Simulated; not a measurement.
# Ni_Al (0) in a 64-atom cell of AlP (F-43m), part 2 of 2

Aim: the structure, spin and electronic states of Ni_Al in AlP (F-43m) with charge 0. The model is a cell of 64 host atoms with 1 Al taken out and 1 Ni put in.

Plane-wave PAW DFT, HSE06; relaxation and single points of a defect supercell.

So far: The structure; Relaxation, HSE06.

In doubt: the hybrid run may have settled on a false gap or state (step 2), so the values of those runs are not to be relied on; a hybrid run on one k-point (steps 2, 3), which bears on gaps, levels and energies.

### Step 2. Relaxation, HSE06 (continued)

Level of this step: plane-wave PAW DFT, HSE06; relaxation of all atoms of a defect supercell.

The steps of the relaxation:

| step | energy less that of the first step (eV) | largest force component (eV/Å) |
| --- | --- | --- |
| 1 | 0.0000 | 0.9613 |
| 2 | -0.9060 | 0.3578 |
| 3 | -1.0192 | 0.0611 |
| 4 | -1.0230 | 0.0138 |
| 5 | -1.0215 | 0.0534 |
| 6 | -1.0234 | 0.0050 |

Relaxation step 5 was tried and not accepted.

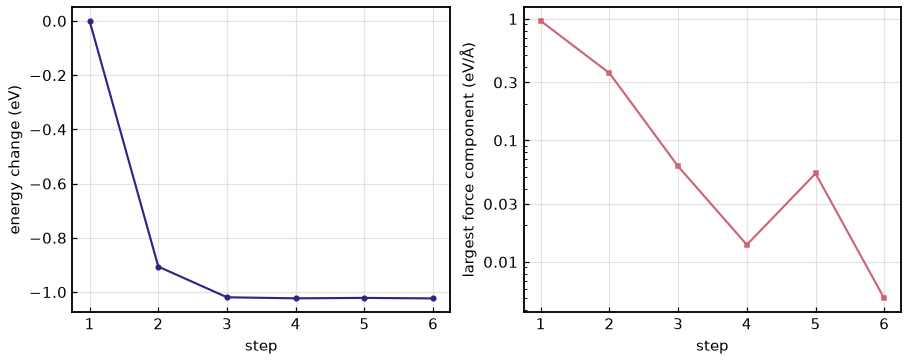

Energy and largest force along the relaxation.

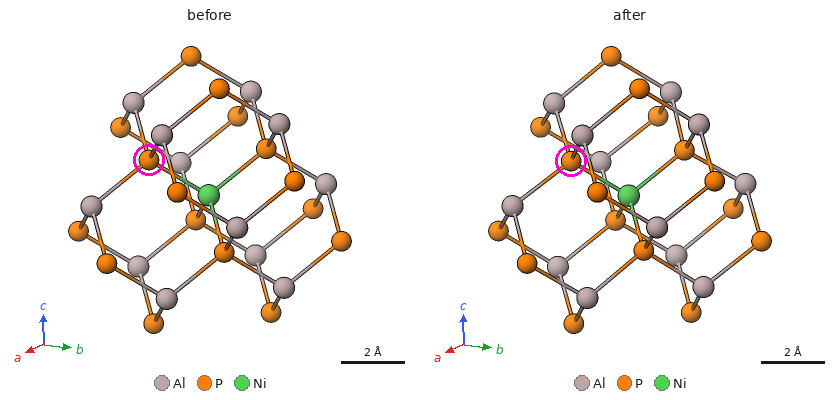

Before and after: the atoms that start within 5 Å of the centre. P46, which moves most, is ringed if it is among them.

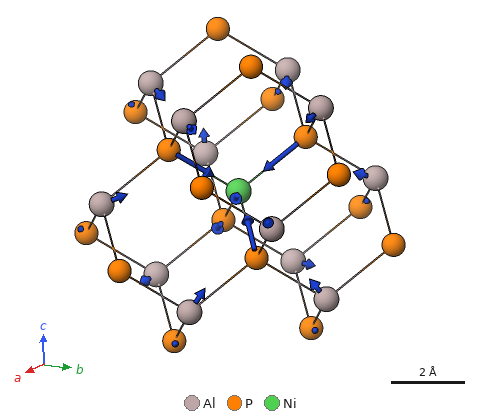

Displacements in the relaxation from the typed sites near the centre, exaggerated, the mean shift taken out; the longest in the cell stands for 0.08 Å.

The atoms that moved most (Å, from the sites as typed, ahead of the random displacement, the mean shift of all atoms taken out):

| atom | dx | dy | dz | length |
| --- | --- | --- | --- | --- |
| P46 | -0.047 | -0.046 | -0.046 | 0.081 |
| P53 | -0.045 | 0.048 | 0.044 | 0.079 |
| P31 | 0.048 | -0.044 | 0.043 | 0.078 |
| P8 | -0.024 | -0.026 | 0.028 | 0.045 |
| Ni57 | -0.024 | -0.023 | 0.021 | 0.039 |
| Al51 | -0.015 | 0.026 | -0.012 | 0.032 |
| Al27 | 0.026 | -0.014 | -0.012 | 0.032 |
| Al44 | -0.015 | 0.011 | -0.025 | 0.031 |

The largest force component ends at 0.0050 eV/Å, within the tolerance of 0.01 eV/Å. The energy fell by 1.02 eV, counted from the randomly displaced start.

Neighbours of Ni57 at the end:

| atom | distance (Å) |
| --- | --- |
| P31 | 2.303 |
| P53 | 2.303 |
| P46 | 2.303 |
| P8 | 2.374 |
| Al19 | 3.838 |
| Al28 | 3.839 |
| Al27 | 3.839 |
| Al50 | 3.840 |
| Al12 | 3.840 |
| Al51 | 3.841 |
| Al44 | 3.842 |
| Al42 | 3.842 |
| Al34 | 3.844 |
| Al59 | 3.873 |
| Al60 | 3.875 |
| Al58 | 3.875 |

### Step 3. Single point on the relaxed structure

This run also reports how far each state near the gap is spread, and the spin density at the nuclei.

q0_M1.point/input.yaml

```yaml
crystal:
  checkpoint: "../q0_M1.relax_smeared.run"
  host: checkpoint
basis:
  ecutwfc: 420
  xc_grid: 2
hamiltonian:
  xc: hse06
kpoints:
  mp_grid: { grid: [1, 1, 1] }
magnetization:
  spin_polarized: true
  initial_magnetization: 1
  spin_locking: { lock_magnetization: hard }
scf:
  occupations: { method: fermi_dirac, width: 0.01 }
  max_iter: 80
output:
  forces: true
  eigenvalues: true
  charged_corrections:
    epsilon: 8.28
    static_epsilon: 10.4
    defect_position: [0.5, 0.5, 0.5]
  eigenstates: { localisation: true }
  populations: true
  efg: {}
  write_density: true
  write_potential: true
  volumetric_format: npy
checkpoint:
  read: "../q0_M1.relax_smeared.run"
  write: "../q0_M1.point.run"
  compress: false
  write_wavefunctions: false
  write_every: 100000
```

Run with:

```
$ dft run input.yaml --threads 4 --pin off --max-ram 11304MiB --backend cpu --events-out ev --progress --plain --runs-dir out
```

Numbers of over 12 decimals in the logs are rounded to 6 here.

Output:

```text
[...]
crystal.checkpoint: the structure is that of <dir>, a `relax` run, at its step 6: its result, under hse06 at a charge of 0 e; 64 atoms read, 1 with a starting moment; crystal.structure_sha256 for this input is
[...]
Crystal: 64 atoms, lattice volume = 1309.339 Å³
Basis set: ecut = 420 eV, 25677 PW (Γ), exchange–correlation on 150×150×150 points (8 copies of the dense FFT grid, shifted against one another)
Bands: 200, of which v1, the nominal top of the filled ones, is band 136 counted from 1 (135 counted from 0)
Symmetry: 1 space group operations
[...]
k-points: 1
[...]
Stability of the state it starts from, as read at its close in the collinear treatment: not read, because the functional holds exact exchange (a hybrid, or Hartree-Fock), whose exchange loop this test does not read (fock_operator); its run was given moments
[...]
Frozen-core exchange: fock
[...]
SCF iter   2: F=-46748.934565 eV  HF=-46748.934565 eV  |F-HF|=3.64e-11  |Δ(HF+E_count)|=  2.18e-11  Δρ=6.88e-8 (↑2.93e-8 ↓6.88e-8)  dr2=4.94e-11  dr2_m=2.15e-11  M=1.000 μB ∫|m|=2.738 μB  ethr=7.88e-12 (applied; sched 1.00e-12)  ⟨swp⟩=2.0  Hψ=671  notcnv=0
SCF 1 converged in 2 iterations: F = -46748.934565 eV  dr2 = 4.94e-11
[...]
hybrid outer 1: dexx = +4.195e-11 eV, tail = 1.89e-10 eV
[...]
SCF iter   1: F=—  HF=-46748.934565 eV  |F-HF|=—  |Δ(HF+E_count)|=         —  Δρ=1.06e-7 (↑3.09e-8 ↓1.06e-7)  dr2=1.50e-10  dr2_m=3.89e-11  M=1.000 μB ∫|m|=2.738 μB  β_m=0.30  ethr=1.26e-11 (applied; sched 1.00e-12)  ⟨swp⟩=15.5  Hψ=1071  notcnv=0
SCF iter   2: F=-46748.934565 eV  HF=-46748.934565 eV  |F-HF|=9.46e-11  |Δ(HF+E_count)|=  7.28e-12  Δρ=7.05e-8 (↑7.05e-8 ↓4.92e-8)  dr2=1.18e-10  dr2_m=1.58e-11  M=1.000 μB ∫|m|=2.738 μB  ethr=7.88e-12 (applied; sched 1.00e-12)  ⟨swp⟩=2.0  Hψ=671  notcnv=0
SCF 2 converged in 2 iterations: F = -46748.934565 eV  dr2 = 1.18e-10
[...]
hybrid outer 2: dexx = +2.046e-11 eV, tail = 3.30e-10 eV, first dr2_mag = 3.89e-11 eV (risen), Δε = 2.05e-5 eV (about 6.31e-5 eV left of the loop's levels), ΔF = 1.09e-5 eV/Å (tail 3.32e-4)
SCF iter   1: F=—  HF=-46748.934565 eV  |F-HF|=—  |Δ(HF+E_count)|=         —  Δρ=1.02e-7 (↑1.02e-7 ↓9.73e-8)  dr2=4.23e-10  dr2_m=1.72e-11  M=1.000 μB ∫|m|=2.738 μB  β_m=0.30  ethr=1.29e-11 (applied; sched 1.00e-12)  ⟨swp⟩=17.0  Hψ=1099  notcnv=0
[...]
SCF iter   3: F=-46748.934565 eV  HF=-46748.934565 eV  |F-HF|=5.09e-11  |Δ(HF+E_count)|=  2.18e-11  Δρ=6.67e-8 (↑1.96e-8 ↓6.67e-8)  dr2=3.68e-11  dr2_m=1.76e-11  M=1.000 μB ∫|m|=2.738 μB  ethr=8.02e-12 (applied; sched 1.00e-12)  ⟨swp⟩=4.0  Hψ=685  notcnv=0
SCF 3 converged in 3 iterations: F = -46748.934565 eV  dr2 = 3.68e-11
[...]
Magnetization: 1.0000 μB (136.0000 up, 135.0000 down)
Absolute magnetization: 2.7657 μB (∫|ρ↑−ρ↓|, with the PAW one-centre terms)
[...]
Per-site moments (μB) at R_I (Å): [(-0.000121114, 0.976630), (0.000368767, 0.975323), (0.000364152, 0.975203), [... 61 left out ...]
Free energy (F): -46748.934565 eV
[...]
Internal energy: -46748.934565 eV  (E = F + TS)
E sigma→0 (E₀):  -46748.934565 eV
Fermi energy:    5.079935 (↑ 5.073633, ↓ 5.639596) eV
[...]
--- Forces (eV/Å), atoms counted from 1 ---
  atom   1  Al    -0.00157912     0.00023669    -0.00003647
  atom   2  Al    -0.00081286     0.00049076    -0.00101575
  [... 5 atoms left out ...]
  atom   8  P     -0.00448709    -0.00201655    -0.00233408
  [... 18 atoms left out ...]
  atom  27  Al    -0.00040037    -0.00207265    -0.00065680
  [... 3 atoms left out ...]
  atom  31  P     -0.00384021    -0.00052085     0.00170751
  [... 10 atoms left out ...]
  atom  42  Al     0.00115716    -0.00187140    -0.00069774
  [... 1 atom left out ...]
  atom  44  Al    -0.00074796     0.00036034     0.00049966
  [... 1 atom left out ...]
  atom  46  P      0.00501057     0.00280348    -0.00270496
  [... 3 atoms left out ...]
  atom  50  Al    -0.00063108     0.00075474     0.00087502
  atom  51  Al     0.00048215    -0.00081320    -0.00074002
  [... 1 atom left out ...]
  atom  53  P      0.00211990    -0.00140785    -0.00046198
  [... 3 atoms left out ...]
  atom  57  Ni     0.00254211     0.00010986     0.00303510
  [... 7 atoms left out ...]
  max |Σ_I F_I| component: 2.27e-5 eV/Å
--- PAW observables at the nuclei: V_zz in 10²¹ V/m², potentials from the cell's mean, atoms counted from 1 ---
  [... 14 lines on atoms farther from the defect left out ...]
  atom   8  P  V_zz =    +5.905773   η = 0.0029   by run symmetry: allowed
            electrostatic potential = -1492.682181 V   contact ρ = 16000.384557 e/Å³   contact ρ_s (e/Å³): all electrons -0.593549, valence -0.501615
  [... 36 lines on atoms farther from the defect left out ...]
  atom  27  Al V_zz =    -0.383338   η = 0.5101   by run symmetry: allowed
[...]
atom  31  P  V_zz =    +0.912340   η = 0.2927   by run symmetry: allowed
[...]
atom  42  Al V_zz =    -0.376728   η = 0.5193   by run symmetry: allowed
[...]
atom  44  Al V_zz =    -0.381587   η = 0.5236   by run symmetry: allowed
[...]
atom  46  P  V_zz =    +1.006413   η = 0.2691   by run symmetry: allowed
[...]
atom  50  Al V_zz =    -0.380492   η = 0.5002   by run symmetry: allowed
[...]
atom  51  Al V_zz =    -0.385800   η = 0.5151   by run symmetry: allowed
[...]
atom  53  P  V_zz =    +0.953065   η = 0.2856   by run symmetry: allowed
[...]
atom  57  Ni V_zz =    -4.436865   η = 0.0370   by run symmetry: allowed
[...]
--- Band table (eV) ---
[...]
--- Löwdin populations: 64 sites ---
  site symbol       q [e]    m [muB]
     0     Al      2.5595     0.0007
     1     Al      2.5600     0.0027
  [... 5 atoms left out ...]
     7      P      5.3742    -0.4203
  [... 18 atoms left out ...]
    26     Al      2.5748     0.0028
  [... 3 atoms left out ...]
    30      P      5.4401     0.1382
  [... 10 atoms left out ...]
    41     Al      2.5748     0.0029
  [... 1 atom left out ...]
    43     Al      2.5748     0.0029
  [... 1 atom left out ...]
    45      P      5.4384     0.1358
  [... 3 atoms left out ...]
    49     Al      2.5748     0.0028
    50     Al      2.5748     0.0028
  [... 1 atom left out ...]
    52      P      5.4393     0.1371
  [... 3 atoms left out ...]
    56     Ni     17.1739     1.1082
  [... 7 atoms left out ...]
  spilling = 0.007785 (of n_electrons = 271.000000)
```

Wall time 3.7 min (4 threads of Arm Neoverse V1, shared host); peak memory 2.8 GiB.

From eigenstates.tsv, first k-point; energies on the run's zero. The participation number counts the atoms that a state is spread over, of 64; bands count from 0.

| spin | band | energy (eV) | occupation | participation | largest share on | share |
| --- | --- | --- | --- | --- | --- | --- |
| down | 129 | 3.874 | 1.00 | 29.2 | P31 | 0.08 |
| down | 130 | 3.875 | 1.00 | 29.3 | P46 | 0.08 |
| down | 131 | 4.147 | 1.00 | 19.5 | P8 | 0.15 |
| down | 132 | 4.475 | 1.00 | 46.5 | P63 | 0.04 |
| down | 133 | 4.476 | 1.00 | 46.5 | P62 | 0.04 |
| down | 134 | 4.764 | 1.00 | 27.4 | P8 | 0.11 |
| down | 135 | 6.521 | 0.00 | 4.6 | Ni57 | 0.45 |
| down | 136 | 6.522 | 0.00 | 4.6 | Ni57 | 0.45 |
| down | 137 | 6.913 | 0.00 | 58.2 | Al1 | 0.02 |
| down | 138 | 7.032 | 0.00 | 32.3 | Ni57 | 0.13 |
| down | 139 | 7.034 | 0.00 | 31.8 | Ni57 | 0.14 |
| up | 130 | 3.850 | 1.00 | 24.8 | P46 | 0.10 |
| up | 131 | 4.159 | 1.00 | 21.9 | P31 | 0.14 |
| up | 132 | 4.160 | 1.00 | 21.9 | P53 | 0.14 |
| up | 133 | 4.371 | 1.00 | 39.6 | P8 | 0.06 |
| up | 134 | 4.748 | 1.00 | 28.4 | P46 | 0.11 |
| up | 135 | 4.748 | 1.00 | 28.3 | P31 | 0.11 |
| up | 136 | 5.392 | 0.00 | 8.8 | P8 | 0.26 |
| up | 137 | 6.908 | 0.00 | 58.3 | Al1 | 0.02 |
| up | 138 | 6.917 | 0.00 | 58.8 | Al1 | 0.02 |
| up | 139 | 6.917 | 0.00 | 58.8 | Al1 | 0.02 |
| up | 140 | 7.884 | 0.00 | 61.1 | Al11 | 0.02 |

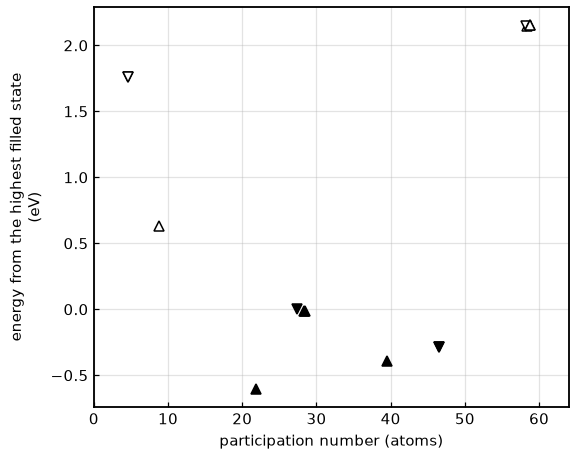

States next to the filling edge at the first k-point: energy against spread. Filled marks are occupied, open marks empty; triangles up and down are the spins.

Under HSE06 at the zone centre alone, the highest filled state is spin down, spread over 27 of 64 atoms, and the lowest empty one, 0.63 eV above it, is spin up, spread over 9 of 64 atoms.

Löwdin populations of the atoms near the centre, and their excess over far atoms of the same element, which can also hold differences between inequivalent host sites (the log counts sites from 0):

| atom | distance from the centre (Å) | electrons | excess |
| --- | --- | --- | --- |
| Ni57 | 0.03 | 17.174 | - |
| P46 | 2.29 | 5.438 | 0.066 |
| P53 | 2.29 | 5.439 | 0.067 |
| P31 | 2.30 | 5.440 | 0.068 |
| P8 | 2.40 | 5.374 | 0.002 |
| Al44 | 3.84 | 2.575 | 0.014 |
| Al51 | 3.84 | 2.575 | 0.014 |
| Al42 | 3.84 | 2.575 | 0.014 |

The largest moments in the atoms' spheres: Ni57 1.10, P8 -0.18, P31 0.04, P53 0.04, P46 0.04, P6 -0.02 μB.

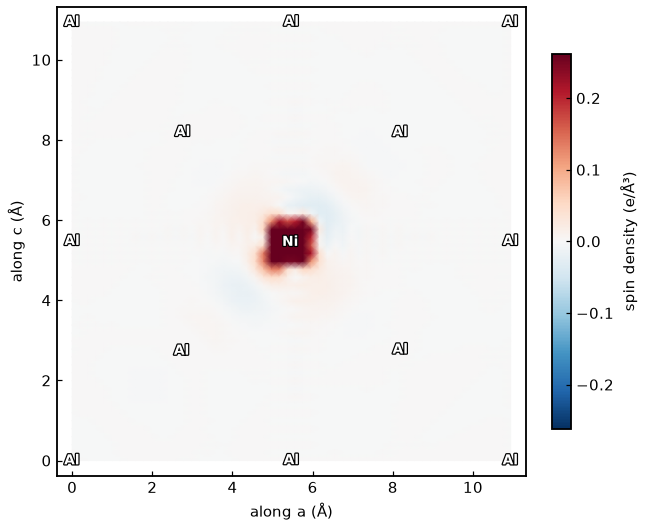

Spin density in the ac plane at fractional y = 0.500, through the centre, with atoms of Al and Ni within 0.45 Å of it.

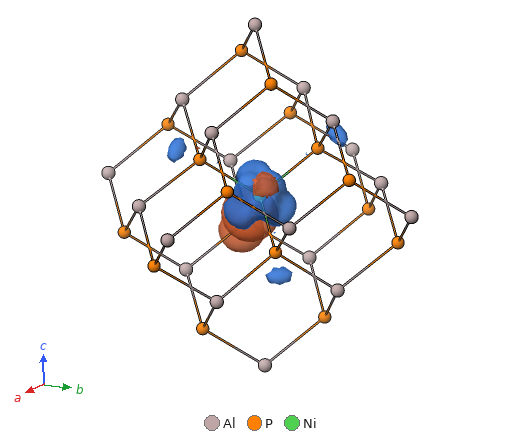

Surfaces of spin density = ±0.035 e/Å³, which hold about 50 % of the integral of its size. The two colours are the two signs. Atoms within 5.5 Å of the centre are drawn.

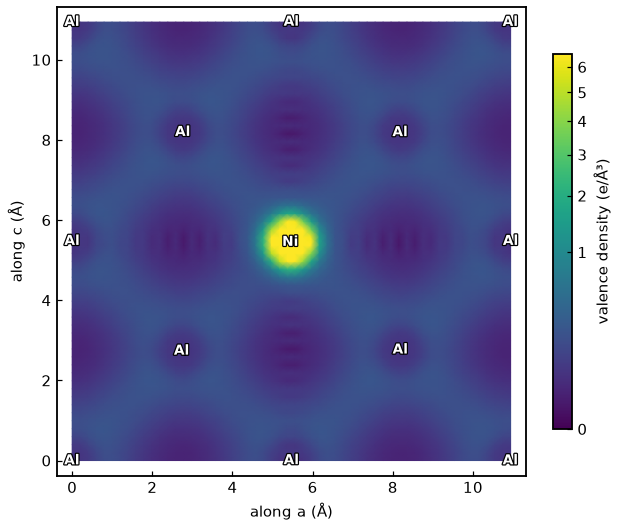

Valence density in the ac plane at fractional y = 0.500, through the centre, with atoms of Al and Ni within 0.45 Å of it. It is the smooth field of the valence electrons, not physical close to the nuclei. The colour scale is stretched toward low values.

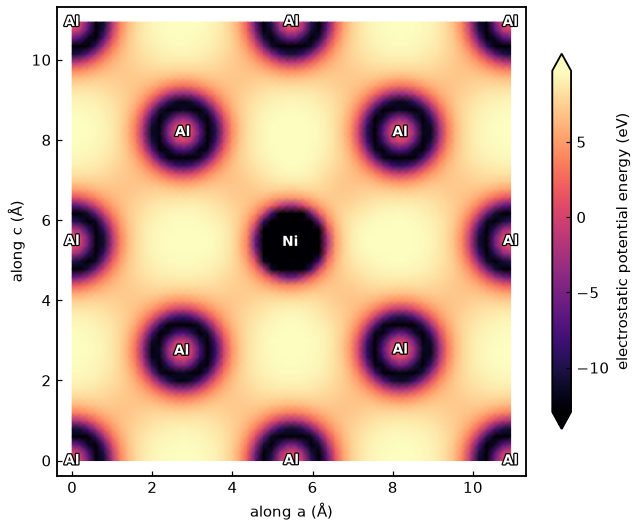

Electrostatic potential energy in the ac plane at fractional y = 0.500, through the centre, with atoms of Al and Ni within 0.45 Å of it. With pseudopotentials it is smooth inside the atoms' cores, unlike the true potential.

From the caveats of place-levels on the HSE06 run of this state at the zone centre alone, each cut to its opening words:

- charge 0 (1 μB): its energy less the host's errs by more the larger the cell: their exchange is not summed between the same points
- charge 0 (1 μB): its only k-point is the zone centre, where a defect's energies can be off by tenths of an eV or more
- charge 0 (1 μB): flagged: stability check not made

### Step 4. Outcome

```
charge                                                                 : 0
total moment                                                           : 1.00 μB, locked in the input
energy over the lowest state of this charge, uncorrected               : 0.27 eV
energy gained in the first finished relaxation of this state as set up : 1.02 eV, from the randomly displaced start
largest displacement from the ideal sites                              : 0.08 Å
neighbours of Ni57                                                     : P 2.30, P 2.30, P 2.30, P 2.37, Al 3.84, Al 3.84, Al 3.84, Al 3.84, Al 3.84, Al 3.84, Al 3.84, Al 3.84, Al 3.84, Al 3.87 Å
move of Ni57 off its site                                              : 0.04 Å
highest filled state at the first k-point                              : spin down, spread over 27 of 64 atoms
lowest empty state at the first k-point                                : 0.63 eV above it, spin up, spread over 9 of 64 atoms
largest moment in an atom's sphere                                     : 1.10 μB on Ni57
```

In words: At charge 0 the cell relaxes by 1.02 eV from its start (a figure that depends in part on that start) in its first finished relaxation; after the last one (HSE06) atoms stand up to 0.08 Å from the ideal sites; at the first k-point the highest filled state is spread over 27 of 64 atoms and the lowest empty one lies 0.63 eV above it. place-levels (HSE06) holds charge 0 at 3 μB (lowest) and 1 μB (0.27 eV over the lowest). Another run of this charge, with another spin or start, lies 0.27 eV lower under HSE06 at the zone centre alone, so this is not the ground state. The energy fell by 1.023 eV from the randomly displaced start; against the sites as typed, P46 ends farthest off, by 0.08 Å, once the mean shift is taken out. Keep in mind: sampling at the zone centre alone can move energies of charged and open-shell states by tenths of an eV or more in cells of this size.

[Logs are printed without paths, hosts, clocks, repeated set-up lines and the standing remarks that a program may print on its own settings, such as how far it seeks lower states.]

[Hosts, paths, dates, database ids (printed as entryN), source tags and the programs' standing remarks are cut or masked in the printed files.]

[A defect's name tells the site on which it was built; relaxed atoms can leave that site.]

[For some hosts the program warned that the k-mesh of the response run may be too coarse for force constants and the static dielectric constant; such warnings are not shown here.]
